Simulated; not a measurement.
# AlNH₃ (quartet): correlated methods under varied settings at distance Al1–H4 along a hydrogen transfer = 2.242 Å

What do other methods and options give for AlNH₃ (quartet) at this geometry, and how long do they take?

Computed with an electronic-structure code, Gaussian basis. Level: the settings change from run to run.

13 further runs of the same task are left out: 9 for a known fault of the program, 4 that didn't finish.

## Step 1: The system

The geometry derives from fragments relaxed apart (PBE0/def2-TZVP) and kept rigid, so it is no stationary point. A hydrogen atom is moved between rigid fragments.

5 atoms, charge 0, spin multiplicity 4.

Atoms are counted from 1 here; the program's logs count them from 0.

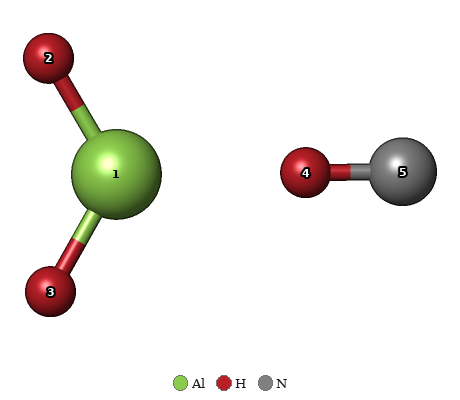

The geometry (aluminium green, hydrogen red, nitrogen grey); atoms are numbered from 1 in the order of the file.

## Step 2: CCSD(T) on ROHF/STO-3G

The input, in.yaml:

```yaml
crystal:
  periodic: [false, false, false]
  atoms:
    - {symbol: Al, position_ang: [-1.094202, 0.000000, 0.000000]}
    - {symbol: H, position_ang: [-1.887126, 1.373384, 0.000000]}
    - {symbol: H, position_ang: [-1.887126, -1.373384, 0.000000]}
    - {symbol: H, position_ang: [1.147798, 0.000000, 0.000000]}
    - {symbol: N, position_ang: [2.296798, 0.000000, 0.000000]}
basis:
  gaussian: {orbitals: STO-3G}
magnetization: {spin_polarized: false, initial_magnetization: 3}
correlation: {method: ccsd_t, electrons: outside_noble_gas}
scf: {omitted_lower_state_checks: [cluster_reference]}
```

Started as:

```bash
$ dft run in.yaml --threads 1 --pin off --events-out ev --progress --plain --max-ram 2393MiB
```

Standard output:

```text
Functional definition: HF
  name "HF"
  cite "Fock, Z. Phys. 61, 126 (1930) doi:10.1007/BF01340294"
  parent pbe
  exchange = exact_x
  correlation = 0
these checks for a lower state are left out or cut short: cluster_reference
189 factors; integrals over basis functions are off by at most 7.9e-5 eV
mean field evaluation 1: about -8008.1351 eV, gradient 1.1e1 eV
mean field evaluation 2: about -8008.1560 eV, gradient 1.1e1 eV
mean field evaluation 4: about -8009.1788 eV, gradient 8.0e-1 eV
mean field evaluation 8: about -8009.1887 eV, gradient 1.4e-3 eV
mean field -8009.18872947 eV, -294.3322569849 hartree, gradient 1.6e-6 eV, S^2 3.750000; 0 other end points of the search recorded, 0 dependent functions left out
6 core orbitals not correlated: weight in the atoms' cores, before any rotation towards them, 0.999 or more for the frozen orbitals, at most 0.000 for the correlated occupied ones
reference -8009.18872947 eV, -294.3322569849 hartree; 7, 4 occupied and 4, 7 virtual orbitals, 189 factors
second order -1.16314813 eV of doubles, -0.09699671 eV of singles
cycle   1  -1.70899492 eV  change   -4.4e-1 eV  update   6.1e-2
cycle   2  -1.99530937 eV  change   -2.9e-1 eV  update   2.8e-2
cycle   3  -1.99851831 eV  change   -3.2e-3 eV  update   7.0e-3
cycle   4  -2.00396927 eV  change   -5.5e-3 eV  update   2.4e-3
cycle   5  -2.00427404 eV  change   -3.0e-4 eV  update   9.5e-4
cycle   6  -2.00399766 eV  change    2.8e-4 eV  update   4.1e-4
cycle   7  -2.00435616 eV  change   -3.6e-4 eV  update   1.3e-4
cycle   8  -2.00436860 eV  change   -1.2e-5 eV  update   4.6e-5
cycle   9  -2.00433653 eV  change    3.2e-5 eV  update   2.1e-5
cycle  10  -2.00435084 eV  change   -1.4e-5 eV  update   8.6e-6
cycle  11  -2.00435247 eV  change   -1.6e-6 eV  update   3.5e-6
perturbative correction -0.01226191 eV, -0.0004506167 hartree
Total energy: -8011.20534385 eV, -294.4063661964 hartree
Checks for a lower state left out: cluster_reference
```

Run time: 0.21 s. Hardware: 1 thread of Arm Neoverse V2, shared host.

From the report: correlation -2.0166 eV; T1 0.022; largest double amplitude 0.06.

## Step 3: MP2 on ROHF/cc-pVDZ

in.yaml, as its differences from that of step 2:

```diff
@@ -9,5 +9,4 @@
 basis:
-  gaussian: {orbitals: STO-3G}
+  gaussian: {orbitals: cc-pVDZ}
 magnetization: {spin_polarized: false, initial_magnetization: 3}
-correlation: {method: ccsd_t, electrons: outside_noble_gas}
-scf: {omitted_lower_state_checks: [cluster_reference]}
+correlation: {method: mp2, electrons: valence}
```

The command is unchanged.

Standard output:

```text
Functional definition: HF
  name "HF"
  cite "Fock, Z. Phys. 61, 126 (1930) doi:10.1007/BF01340294"
  parent pbe
  exchange = exact_x
  correlation = 0
448 factors; integrals over basis functions are off by at most 1.0e-3 eV
mean field evaluation 1: about -8107.1118 eV, gradient 1.0e1 eV
mean field evaluation 2: about -8107.1342 eV, gradient 1.1e1 eV
mean field evaluation 4: about -8108.0195 eV, gradient 1.5e0 eV
mean field evaluation 8: about -8108.0593 eV, gradient 2.2e-1 eV
mean field evaluation 16: about -8108.0602 eV, gradient 2.2e-6 eV
mean field -8108.06016452 eV, -297.9657152054 hartree, gradient 2.2e-6 eV, S^2 3.750000; 0 other end points of the search recorded, 0 dependent functions left out
6 core orbitals not correlated: weight in the atoms' cores, before any rotation towards them, 1.000 or more for the frozen orbitals, at most 0.000 for the correlated occupied ones
reference -8108.06016452 eV, -297.9657152054 hartree; 7, 4 occupied and 34, 37 virtual orbitals, 448 factors
second order -4.64307273 eV of doubles, -0.15451046 eV of singles
Total energy: -8112.85774771 eV, -298.1420231358 hartree
```

Wall time 0.33 s (1 thread of Arm Neoverse V2, shared host).

## Step 4: CCSD(T) on UHF/STO-3G

in.yaml, as its differences from that of step 3:

```diff
@@ -9,4 +9,5 @@
 basis:
-  gaussian: {orbitals: cc-pVDZ}
-magnetization: {spin_polarized: false, initial_magnetization: 3}
-correlation: {method: mp2, electrons: valence}
+  gaussian: {orbitals: STO-3G}
+magnetization: {spin_polarized: true, initial_magnetization: 3}
+correlation: {method: ccsd_t, electrons: all, diis_vectors: 12}
+scf: {lower_state_search: light}
```

The command is unchanged.

Standard output:

```text
Functional definition: HF
  name "HF"
  cite "Fock, Z. Phys. 61, 126 (1930) doi:10.1007/BF01340294"
  parent pbe
  exchange = exact_x
  correlation = 0
189 factors; integrals over basis functions are off by at most 7.9e-5 eV
mean field evaluation 1: about -8008.1177 eV, gradient 9.9e0 eV
mean field evaluation 2: about -8008.1392 eV, gradient 9.9e0 eV
mean field evaluation 4: about -8009.3983 eV, gradient 1.3e0 eV
mean field evaluation 8: about -8009.4401 eV, gradient 3.6e-2 eV
mean field evaluation 16: about -8009.4185 eV, gradient 5.2e-1 eV
mean field -8009.44010705 eV, -294.3414949405 hartree, gradient 7.0e-7 eV, S^2 3.790606; 0 other end points of the search recorded, 0 dependent functions left out
reference -8009.44010705 eV, -294.3414949405 hartree; 13, 10 occupied and 4, 7 virtual orbitals, 189 factors
second order -1.28046417 eV of doubles, -0.00000000 eV of singles
cycle   1  -1.65394655 eV  change   -3.7e-1 eV  update   5.7e-2
cycle   2  -1.91689584 eV  change   -2.6e-1 eV  update   2.7e-2
cycle   3  -1.92867691 eV  change   -1.2e-2 eV  update   7.2e-3
cycle   4  -1.93576912 eV  change   -7.1e-3 eV  update   3.1e-3
cycle   5  -1.93745044 eV  change   -1.7e-3 eV  update   1.3e-3
cycle   6  -1.93756856 eV  change   -1.2e-4 eV  update   5.0e-4
cycle   7  -1.93768550 eV  change   -1.2e-4 eV  update   1.8e-4
cycle   8  -1.93775275 eV  change   -6.7e-5 eV  update   7.8e-5
cycle   9  -1.93773544 eV  change    1.7e-5 eV  update   3.0e-5
cycle  10  -1.93773762 eV  change   -2.2e-6 eV  update   1.4e-5
perturbative correction -0.02015569 eV, -0.0007407079 hartree
Total energy: -8011.39800035 eV, -294.4134461924 hartree
```

Run time: 0.3 s. Hardware: 1 thread of Arm Neoverse V2, shared host.

From the report: ⟨S²⟩ of the determinant 3.791 (pure quartet: 3.75); correlation -1.9579 eV; T1 0.007; largest double amplitude 0.06.

## Step 5: BCCD(T) on ROHF/6-31G*

in.yaml, as its differences from that of step 4:

```diff
@@ -9,5 +9,5 @@
 basis:
-  gaussian: {orbitals: STO-3G}
-magnetization: {spin_polarized: true, initial_magnetization: 3}
-correlation: {method: ccsd_t, electrons: all, diis_vectors: 12}
-scf: {lower_state_search: light}
+  gaussian: {orbitals: "6-31G*"}
+magnetization: {spin_polarized: false, initial_magnetization: 3}
+correlation: {method: bccd_t, electrons: outside_noble_gas}
+output: {forces: true}
```

Same command.

Standard output:

```text
Functional definition: HF
  name "HF"
  cite "Fock, Z. Phys. 61, 126 (1930) doi:10.1007/BF01340294"
  parent pbe
  exchange = exact_x
  correlation = 0
397 factors; integrals over basis functions are off by at most 9.6e-4 eV
mean field evaluation 1: about -8106.4897 eV, gradient 1.1e1 eV
mean field evaluation 2: about -8106.5023 eV, gradient 1.1e1 eV
mean field evaluation 4: about -8107.3809 eV, gradient 1.6e0 eV
mean field evaluation 8: about -8107.4194 eV, gradient 2.2e-1 eV
mean field evaluation 16: about -8106.4896 eV, gradient 1.1e1 eV
mean field evaluation 32: about -8105.3548 eV, gradient 7.8e-3 eV
mean field -8107.42029132 eV, -297.9422002993 hartree, gradient 1.5e-6 eV, S^2 3.750000; 1 other end points of the search recorded, 0 dependent functions left out
determinant -8107.42029132 eV, -297.9422002993 hartree, with singles and doubles -8112.62828242 eV, -298.1335904419 hartree
determinant -8105.35482998 eV, -297.8662959950 hartree, with singles and doubles -8110.90746482 eV, -298.0703515616 hartree
6 core orbitals not correlated: weight in the atoms' cores, before any rotation towards them, 1.000 or more for the frozen orbitals, at most 0.000 for the correlated occupied ones
reference -8107.42029132 eV, -297.9422002993 hartree; 7, 4 occupied and 27, 30 virtual orbitals, 397 factors
second order -4.06321306 eV of doubles, -0.15665440 eV of singles
cycle   1  -5.21142041 eV  change   -3.4e-3 eV  update   5.8e-3
cycle   2  -5.20847017 eV  change    3.0e-3 eV  update   2.5e-3
cycle   3  -5.20688140 eV  change    1.6e-3 eV  update   1.3e-3
cycle   4  -5.20670107 eV  change    1.8e-4 eV  update   4.6e-4
cycle   5  -5.20674534 eV  change   -4.4e-5 eV  update   1.8e-4
cycle   6  -5.20675084 eV  change   -5.5e-6 eV  update   8.4e-5
cycle   7  -5.20676037 eV  change   -9.5e-6 eV  update   3.4e-5
cycle   8  -5.20676188 eV  change   -1.5e-6 eV  update   1.1e-5
cycle   9  -5.20675736 eV  change    4.5e-6 eV  update   4.5e-6
cycle  10  -5.20675478 eV  change    2.6e-6 eV  update   1.7e-6
cycle  11  -5.20675411 eV  change    6.7e-7 eV  update   6.5e-7
perturbative correction -0.08178397 eV, -0.0030055053 hartree
the calculation of the forces begins
mean field evaluation 64: about -8107.3938 eV, gradient 2.6e-1 eV
Total energy: -8112.70882940 eV, -298.1365504889 hartree
Atom 0 at    -1.094202     0.000000     0.000000 Å, force    -0.058847     0.000000    -0.000000 eV/Å
Atom 1 at    -1.887126     1.373384     0.000000 Å, force    -0.173242     0.277892     0.000000 eV/Å
Atom 2 at    -1.887126    -1.373384     0.000000 Å, force    -0.173242    -0.277892    -0.000000 eV/Å
Atom 3 at     1.147798     0.000000     0.000000 Å, force     1.639765     0.000000    -0.000000 eV/Å
Atom 4 at     2.296798     0.000000     0.000000 Å, force    -1.234434    -0.000000    -0.000000 eV/Å
Dipole moment:    -0.306909    -0.000000    -0.000000 e Å
```

Wall time 2.8 s (1 thread of Arm Neoverse V2, shared host).

From the report: correlation -5.2885 eV; largest double amplitude 0.03.

## Step 6: HF/6-31G

in.yaml, as its differences from that of step 5:

```diff
@@ -9,5 +9,5 @@
 basis:
-  gaussian: {orbitals: "6-31G*"}
+  gaussian: {orbitals: 6-31G, fitting: {mean_field: def2-universal-jkfit}}
 magnetization: {spin_polarized: false, initial_magnetization: 3}
-correlation: {method: bccd_t, electrons: outside_noble_gas}
-output: {forces: true}
+hamiltonian: {xc: hf}
+output: {orbitals: {seedname: orbitals}}
```

The command is unchanged.

Standard output:

```text
Functional definition: HF
  name "HF"
  cite "Fock, Z. Phys. 61, 126 (1930) doi:10.1007/BF01340294"
  parent pbe
  exchange = exact_x
  correlation = 0
259 factors; integrals over basis functions are off by at most 9.9e-2 eV
mean field evaluation 1: about -8105.7428 eV, gradient 9.6e0 eV
mean field evaluation 2: about -8106.4578 eV, gradient 3.1e0 eV
mean field evaluation 4: about -8106.5370 eV, gradient 6.0e-1 eV
mean field evaluation 8: about -8077.8368 eV, gradient 4.8e1 eV
mean field -8106.54334165 eV, -297.9099729932 hartree, gradient 2.1e-5 eV, S^2 3.750000; 0 other end points of the search recorded, 0 dependent functions left out
reference -8106.54334165 eV, -297.9099729932 hartree; 13, 10 occupied and 15, 18 virtual orbitals, 259 factors
Total energy: -8106.54334165 eV, -297.9099729932 hartree
```

Run time: 0.09 s. Hardware: 1 thread of Arm Neoverse V2, shared host.

## Step 7: MP2 on ROHF/6-31G

in.yaml, as its differences from that of step 6:

```diff
@@ -9,5 +9,5 @@
 basis:
-  gaussian: {orbitals: 6-31G, fitting: {mean_field: def2-universal-jkfit}}
+  gaussian: {orbitals: 6-31G}
 magnetization: {spin_polarized: false, initial_magnetization: 3}
-hamiltonian: {xc: hf}
-output: {orbitals: {seedname: orbitals}}
+correlation: {method: mp2, electrons: all}
+output: {forces: true}
```

Same command.

Standard output:

```text
Functional definition: HF
  name "HF"
  cite "Fock, Z. Phys. 61, 126 (1930) doi:10.1007/BF01340294"
  parent pbe
  exchange = exact_x
  correlation = 0
366 factors; integrals over basis functions are off by at most 2.8e-4 eV
mean field evaluation 1: about -8105.7171 eV, gradient 9.5e0 eV
mean field evaluation 2: about -8105.7373 eV, gradient 9.6e0 eV
mean field evaluation 4: about -8106.5011 eV, gradient 1.6e0 eV
mean field evaluation 8: about -8106.5427 eV, gradient 2.1e-1 eV
mean field evaluation 16: about -8106.5435 eV, gradient 1.3e-6 eV
mean field -8106.54348767 eV, -297.9099783594 hartree, gradient 1.3e-6 eV, S^2 3.750000; 0 other end points of the search recorded, 0 dependent functions left out
reference -8106.54348767 eV, -297.9099783594 hartree; 13, 10 occupied and 15, 18 virtual orbitals, 366 factors
second order -2.65320934 eV of doubles, -0.10938694 eV of singles
the calculation of the forces begins
Total energy: -8109.30608395 eV, -298.0115019000 hartree
Atom 0 at    -1.094202     0.000000     0.000000 Å, force     0.138025    -0.000000    -0.000000 eV/Å
Atom 1 at    -1.887126     1.373384     0.000000 Å, force    -0.248947     0.416128    -0.000000 eV/Å
Atom 2 at    -1.887126    -1.373384     0.000000 Å, force    -0.248947    -0.416128    -0.000000 eV/Å
Atom 3 at     1.147798     0.000000     0.000000 Å, force     1.503008     0.000000     0.000000 eV/Å
Atom 4 at     2.296798     0.000000     0.000000 Å, force    -1.143139    -0.000000     0.000000 eV/Å
Dipole moment:    -0.314733     0.000000    -0.000000 e Å
```

Wall time 0.33 s (1 thread of Arm Neoverse V2, shared host).

## Step 8: CASSCF(3,5)/cc-pVDZ

in.yaml, as its differences from that of step 7:

```diff
@@ -9,5 +9,5 @@
 basis:
-  gaussian: {orbitals: 6-31G}
+  gaussian: {orbitals: cc-pVDZ}
 magnetization: {spin_polarized: false, initial_magnetization: 3}
-correlation: {method: mp2, electrons: all}
+correlation: {active_space: {window: {electrons: 3, orbitals: 5}}}
 output: {forces: true}
```

The command is unchanged.

Standard output:

```text
Functional definition: HF
  name "HF"
  cite "Fock, Z. Phys. 61, 126 (1930) doi:10.1007/BF01340294"
  parent pbe
  exchange = exact_x
  correlation = 0
448 factors; integrals over basis functions are off by at most 1.0e-3 eV
mean field evaluation 1: about -8107.1118 eV, gradient 1.0e1 eV
mean field evaluation 2: about -8107.1342 eV, gradient 1.1e1 eV
mean field evaluation 4: about -8108.0195 eV, gradient 1.5e0 eV
mean field evaluation 8: about -8108.0593 eV, gradient 2.2e-1 eV
mean field -8108.06016452 eV, -297.9657152054 hartree, gradient 2.2e-6 eV, S^2 3.750000; 0 other end points of the search recorded, 0 dependent functions left out
reference -8108.06016452 eV, -297.9657152054 hartree; 13, 10 occupied and 34, 37 virtual orbitals, 448 factors
state -8108.17388194 eV, -297.9698942435 hartree
the calculation of the forces begins
Total energy: -8108.17388194 eV, -297.9698942435 hartree
Atom 0 at    -1.094202     0.000000     0.000000 Å, force    -0.527215    -0.000000    -0.000000 eV/Å
Atom 1 at    -1.887126     1.373384     0.000000 Å, force    -0.052364     0.087084     0.000000 eV/Å
Atom 2 at    -1.887126    -1.373384     0.000000 Å, force    -0.052364    -0.087084     0.000000 eV/Å
Atom 3 at     1.147798     0.000000     0.000000 Å, force     3.045302    -0.000000    -0.000000 eV/Å
Atom 4 at     2.296798     0.000000     0.000000 Å, force    -2.413359     0.000000     0.000000 eV/Å
Dipole moment:    -0.281699     0.000000     0.000000 e Å
```

It took 0.75 s on 1 thread of Arm Neoverse V2, shared host.

From the report: 10 determinants; active occupations 1.00, 1.00, 1.00, 0.00, 0.00.

## Step 9: BCCD/cc-pVDZ

in.yaml, as its differences from that of step 8:

```diff
@@ -11,3 +11,4 @@
 magnetization: {spin_polarized: false, initial_magnetization: 3}
-correlation: {active_space: {window: {electrons: 3, orbitals: 5}}}
+hamiltonian: {xc: {name: r2SCAN}}
+correlation: {method: bccd, electrons: valence}
 output: {forces: true}
```

Launched as before.

Standard output:

```text
Functional definition: r2SCAN
  name "r2SCAN"
  cite "Furness, Kaplan, Ning, Perdew & Sun, J. Phys. Chem. Lett. 11, 8208 (2020) doi:10.1021/acs.jpclett.0c02405"
  cite "Furness, Kaplan, Ning, Perdew & Sun, J. Phys. Chem. Lett. 11, 9248 (2020) doi:10.1021/acs.jpclett.0c03077"
  parent r2scan
  parameter k0 = 0.174
  parameter k1 = 0.065
  parameter a1 = 4.9479
  exchange = r2scan_x(k0 = k0, k1 = k1, a1 = a1)
  correlation = r2scan_c
448 factors; integrals over basis functions are off by at most 1.0e-3 eV
mean field evaluation 1: about -8127.4019 eV, gradient 1.6e1 eV
mean field evaluation 2: about -8127.3988 eV, gradient 1.6e1 eV
mean field evaluation 4: about -8128.2956 eV, gradient 4.5e0 eV
mean field evaluation 8: about -8128.3959 eV, gradient 3.1e-2 eV
mean field evaluation 16: about -8128.3959 eV, gradient 3.1e-5 eV
mean field -8128.39588837 eV, -298.7130392729 hartree, gradient 5.5e-6 eV, S^2 3.750000; 0 other end points of the search recorded, 0 dependent functions left out
6 core orbitals not correlated: weight in the atoms' cores, before any rotation towards them, 1.000 or more for the frozen orbitals, at most 0.000 for the correlated occupied ones
reference -8107.79402834 eV, -297.9559348812 hartree; 7, 4 occupied and 34, 37 virtual orbitals, 448 factors
second order -4.82832658 eV of doubles, -0.31992075 eV of singles
cycle   1  -5.86848729 eV  change   -7.2e-1 eV  update   5.9e-2
cycle   2  -6.07799900 eV  change   -2.1e-1 eV  update   2.1e-2
cycle   3  -6.11336950 eV  change   -3.5e-2 eV  update   8.0e-3
cycle   4  -6.11397326 eV  change   -6.0e-4 eV  update   3.3e-3
cycle   5  -6.11419190 eV  change   -2.2e-4 eV  update   1.1e-3
cycle   6  -6.11431277 eV  change   -1.2e-4 eV  update   4.5e-4
cycle   7  -6.11436189 eV  change   -4.9e-5 eV  update   1.8e-4
cycle   8  -6.11441824 eV  change   -5.6e-5 eV  update   7.5e-5
cycle   9  -6.11443655 eV  change   -1.8e-5 eV  update   2.9e-5
cycle  10  -6.11443334 eV  change    3.2e-6 eV  update   1.2e-5
cycle  11  -6.11443471 eV  change   -1.4e-6 eV  update   5.7e-6
cycle  12  -6.11443738 eV  change   -2.7e-6 eV  update   2.5e-6
the calculation of the forces begins
mean field evaluation 32: about -8107.7940 eV, gradient 1.0e1 eV
Total energy: -8113.90846571 eV, -298.1806363103 hartree
Atom 0 at    -1.094202     0.000000     0.000000 Å, force    -0.138381     0.000000     0.000000 eV/Å
Atom 1 at    -1.887126     1.373384     0.000000 Å, force    -0.096570     0.156102     0.000000 eV/Å
Atom 2 at    -1.887126    -1.373384     0.000000 Å, force    -0.096570    -0.156102    -0.000000 eV/Å
Atom 3 at     1.147798     0.000000     0.000000 Å, force     1.541268    -0.000000    -0.000000 eV/Å
Atom 4 at     2.296798     0.000000     0.000000 Å, force    -1.209746    -0.000000     0.000000 eV/Å
Dipole moment:    -0.232757    -0.000000    -0.000000 e Å
```

Wall time 7 s (1 thread of Arm Neoverse V2, shared host).

From the report: correlation -6.1144 eV; largest double amplitude 0.04.

## Step 10: The runs in one table

Where basis and cores are those of an earlier UCCSDT(Q)/cc-pVDZ run (-8114.0754 eV), and the state is the same kind, the miss against it is given.

```
                            level         correlated  functions  energy (eV)  from UCCSDT(Q) (meV)    time
           CCSD(T) on ROHF/STO-3G  outside noble gas         17   -8011.2053                        0.21 s
              MP2 on ROHF/cc-pVDZ            valence         47   -8112.8577                1217.7  0.33 s
            CCSD(T) on UHF/STO-3G                all         17   -8011.3980                         0.3 s
           BCCD(T) on ROHF/6-31G*  outside noble gas         40   -8112.7088                         2.8 s
                         HF/6-31G                            28   -8106.5433                        0.09 s
                MP2 on ROHF/6-31G                all         28   -8109.3061                        0.33 s
              CASSCF(3,5)/cc-pVDZ                            47   -8108.1739                5901.5  0.75 s
BCCD/cc-pVDZ (on r2SCAN orbitals)            valence         47   -8113.9085                 166.9     7 s
```

## Step 11: Summary of results

| quantity | value |
| --- | --- |
| runs | 8 |
| quickest | HF/6-31G, 0.09 s |
| slowest | BCCD/cc-pVDZ (on r2SCAN orbitals), 7 s |

What this shows: Total energies in different bases, with other cores or another treatment of relativity can't be set against each other. BCCD/cc-pVDZ (on r2SCAN orbitals) took 78 times as long as HF/6-31G; the jobs differ in more than the method. Among the correlated runs with a miss given, it spans +167 to +1218 meV. Hartree-Fock, CASSCF and CASCI lack dynamic correlation by design. Cores frozen from Kohn-Sham orbitals shift the total energy.
